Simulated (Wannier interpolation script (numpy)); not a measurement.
# NbH: spin Hall effect against filling

NbH, tetragonal, space group I4/mmm (No. 139), with a = 3.214 Å and c = 3.969 Å. The sum runs over 102 × 102 × 102 k-points of a Wannier model, built from a PBE run with spin–orbit coupling in the unnamed code on 6 × 6 × 6 points, with Fermi occupations at 100 K. The component σ^z_xy gives the flow along x of spin along z when the field points along y; the unit is (ħ/e) S/cm, and numbers given in ħ/2e are twice as large. Here x lies along a and z along c.

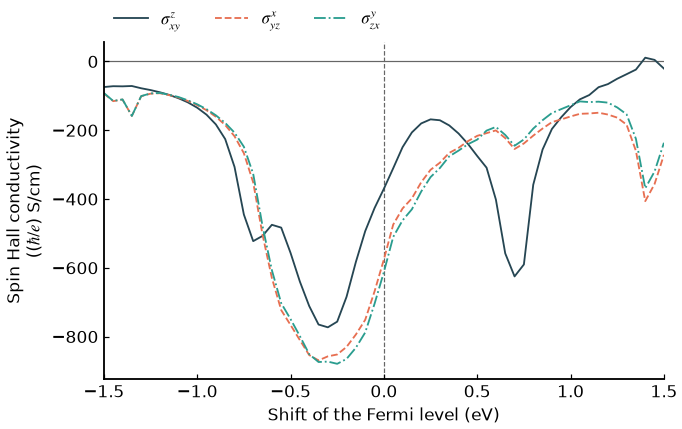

At the Fermi level the component σ^z_xy is −370 (ħ/e) S/cm. It is sensitive to the filling: within 0.1 eV to either side it ranges from −494 to −250 (ħ/e) S/cm. σ^z_xy lies farthest from zero at −0.30 eV, with −773 (ħ/e) S/cm. Quantum ESPRESSO, with its own potentials, gives −371 (ħ/e) S/cm for the same cell (σ^z_xy). Small kinks in the curve can come from the finite mesh. The other components shown are σ^x_yz = −576 and σ^y_zx = −612 (ħ/e) S/cm at the Fermi level, so the response depends on how spin and current lie to the crystal axes. The horizontal axis shifts the Fermi level through fixed bands, a rough stand-in for doping or alloying. What impurities add to the effect isn't part of this sum. The structure is taken as given: this run doesn't tell whether it is the form that the compound takes at room conditions.

Unless a measurement is named, the values are calculated.

The run (Wannier interpolation script, sums over meshes up to 102×102×102, PBE, spin-orbit, NbH, 2 atoms, k-mesh 6×6×6, cutoff 420 eV) took 63 s on 2 threads of Arm Neoverse V2, shared host. The earlier runs whose files it reads are not counted.
